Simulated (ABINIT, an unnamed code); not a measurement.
Two runs on Be2C (Fm-3m).

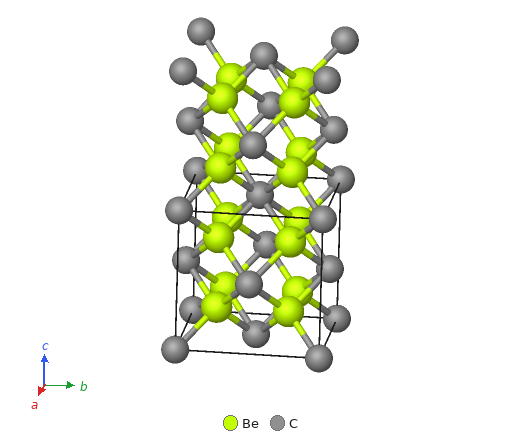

The structure (beryllium green, carbon grey). 1×1×2 conventional cells are drawn. Some periodic images of atoms are drawn too.

The database entry behind the starting cell differs from later determinations by our own check (0.1 to 0.3 % short, probably kX units), so it need not match the best structure at ambient conditions.

```
Be C
1.0
     0.00000    2.16500    2.16500
     2.16500    0.00000    2.16500
     2.16500    2.16500    0.00000
Be C
2 1
Direct
  0.25000 0.25000 0.25000
  0.75000 0.75000 0.75000
  0.00000 0.00000 0.00000
```

The cell and positions come from the Crystallography Open Database and are kept as given unless a step says otherwise.

The first (ABINIT, G0W0 on PBE, norm-conserving files, 4×4×4 mesh, 30 bands, screening to 141.5 eV, Godby-Needs plasmon pole) moved the gap on the mesh from 1.17 eV to 1.64 eV.

What gap does the second give (ABINIT, G0W0 on PBE, norm-conserving files, 4×4×4 mesh, 30 bands, screening to 141.5 eV, Hybertsen-Louie plasmon pole)?

1.56 eV, that is −0.08 eV from the first. These two treatments agree here; that need not hold for other pole counts or grids.

In the G0W0 run levels were corrected at 2 k points alone, so a gap called «on the mesh» is the least over those, and an edge elsewhere would be missed.

The 4×4×4 mesh is coarse for this cell, which bears on the long-range parts of exchange and screening.

Wall times in the study that this comes from, which may hold more runs than are used here (ABINIT, PBE, Be2C, 3 atoms, cutoff 38 Ha), all on 1 thread of Arm Neoverse V1, shared host:

| run | k-mesh | bands | screening cutoff | frequencies | runs | wall time |
| --- | --- | --- | --- | --- | --- | --- |
| SCF | 8×8×8 | – | – | – | 1 | 15 s |
| states at fixed density | 4×4×4 | 72 | – | – | 1 | 17 s |
| screening | 4×4×4 | 30 | 5.2 Ha | plasmon pole | 1 | 6 s |
| G0W0 self-energy | 4×4×4 | 30 | 5.2 Ha | plasmon pole | 2 | 2.9 to 3 s each |

Each time is that of one step. Some steps read the files of earlier runs, which need not all be listed here.

[Paths, hosts, dates, memory and timing lines, banners, echoed tables and standing remarks are left out of the program output.]

[Logs are printed without paths, hosts, clocks, repeated set-up lines and the standing remarks that a program may print on its own settings, such as how far it seeks lower states.]

[Runs of the session that timed out or met a known fault of the program may be left out.]

[Hosts, paths, dates, database ids (printed as entryN), source tags and the programs' standing remarks are cut or masked in the printed files.]

[G0W0 gaps are taken among the corrected bands and points alone; a level outside them can change the order at an edge.]

[Where the unnamed code stands beside ABINIT at settings called matched, ABINIT's density can come from a denser mesh and the files from another edition; pairs whose starting gaps differed by over 0.03 eV were left out, so agreement reads better than it is.]
